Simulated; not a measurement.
# C₄H₆Cl₂O₄Ti: single-point calculation

The run: single-point calculation of C₄H₆Cl₂O₄Ti (cis-TiCl2(OAc)2). Method and program: RKS PBE0-D4/def2-SVP.

The geometry comes from this level: r2SCAN-D4/def2-SVP.

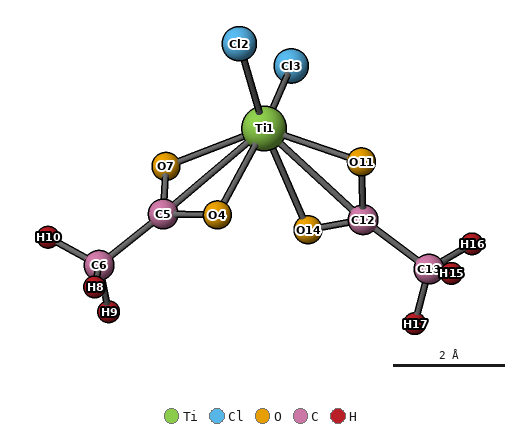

Figure 1. The structure as given in the input (ball-and-stick view, seen on its broad side; atoms are numbered from 1 in the order of the input). Sticks mark near contacts. Bond lengths as drawn: Cl–Ti 2.19 to 2.20 Å, C–C 1.49 Å, C–H 1.10 Å, C–O 1.25 to 1.30 Å, C–Ti 2.43 to 2.44 Å and O–Ti 1.96 to 2.18 Å.

The input
```yaml
crystal:
  periodic: [false, false, false]
  atoms:
    - {symbol: Ti, position_ang: [1.112484, 0.005241, 1.108394]}
    - {symbol: Cl, position_ang: [0.937314, -0.360872, 3.264345]}
    - {symbol: Cl, position_ang: [3.250981, 0.376292, 0.776469]}
    - {symbol: O, position_ang: [-1.035335, 0.229102, 0.908222]}
    - {symbol: C, position_ang: [-0.814408, 1.459883, 0.801566]}
    - {symbol: C, position_ang: [-1.878262, 2.467414, 0.545201]}
    - {symbol: O, position_ang: [0.422314, 1.833358, 0.891339]}
    - {symbol: H, position_ang: [-2.857225, 2.077374, 0.850472]}
    - {symbol: H, position_ang: [-1.898105, 2.669928, -0.538726]}
    - {symbol: H, position_ang: [-1.641613, 3.409250, 1.058023]}
    - {symbol: O, position_ang: [0.872160, -1.820414, 0.426466]}
    - {symbol: C, position_ang: [0.720075, -1.450774, -0.805963]}
    - {symbol: C, position_ang: [0.525950, -2.474060, -1.868552]}
    - {symbol: O, position_ang: [0.777545, -0.218299, -1.031674]}
    - {symbol: H, position_ang: [-0.084786, -3.303600, -1.487791]}
    - {symbol: H, position_ang: [1.514262, -2.881462, -2.138498]}
    - {symbol: H, position_ang: [0.076658, -2.018362, -2.759303]}
basis:
  gaussian: {orbitals: def2-SVP, initial_orbitals: start.molden}
hamiltonian: {xc: pbe0, dispersion: d4}
scf: {omitted_lower_state_checks: [starts]}
output: {orbitals: {seedname: orbitals}}
```

Command:
```bash
dft run in.yaml --threads 4 --pin off --events-out ev --progress --plain --max-ram 6963MiB
```

What the program printed
```
Functional definition: PBE0
  name "PBE0"
  cite "Adamo & Barone, J. Chem. Phys. 110, 6158 (1999) doi:10.1063/1.478522"
  cite "Perdew, Burke & Ernzerhof, Phys. Rev. Lett. 77, 3865 (1996) doi:10.1103/PhysRevLett.77.3865"
  parent pbe
  parameter a = 0.25
  parameter kappa = 0.804
  parameter beta = 0.06672455060314922
  exchange = (1 - a)*pbe_x(kappa = kappa, mu = beta*pi^2/3) + a*exact_x
  correlation = pbe_c(beta = beta)
these checks for a lower state are left out or cut short: starts
2078 factors; integrals over basis functions are off by at most 1.3e-3 eV
mean field evaluation 1: about -60554.1203 eV, gradient 1.4e1 eV
mean field evaluation 2: about -60554.5316 eV, gradient 2.8e-1 eV
mean field evaluation 4: about -60555.0165 eV, gradient 3.0e-3 eV
mean field -60555.01650334 eV, -2225.3558108332 hartree, gradient 5.2e-5 eV, S^2 0.000000; 0 other end points of the search recorded, 0 dependent functions left out
reference -60555.01658103 eV, -2225.3558136886 hartree; 59, 59 occupied and 150, 150 virtual orbitals, 2078 factors
Total energy: -60555.48819463 eV, -2225.3731451685 hartree
Checks for a lower state left out: starts
```

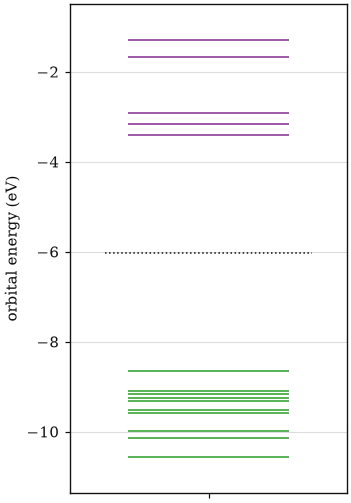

Figure 2. Orbital energies near the frontier; the dotted line parts filled from empty levels, and levels within 0.02 eV of each other stand side by side. Highest filled −8.65 eV, lowest empty −3.41 eV, 5.24 eV apart.

Results in brief

- outcome: converged
- total energy: −60555.4882 eV
- mean-field energy: −60555.0166 eV
- dispersion energy: −0.4716 eV
- SCF solution under orbital rotations: stable
- HOMO: −8.65 eV
- LUMO: −3.41 eV
- hardware: 4 threads of Arm Neoverse V1, 23 GiB of memory available, shared host
- wall time: 7 s (CPU time 25 s)
- peak memory: 0.73 GiB
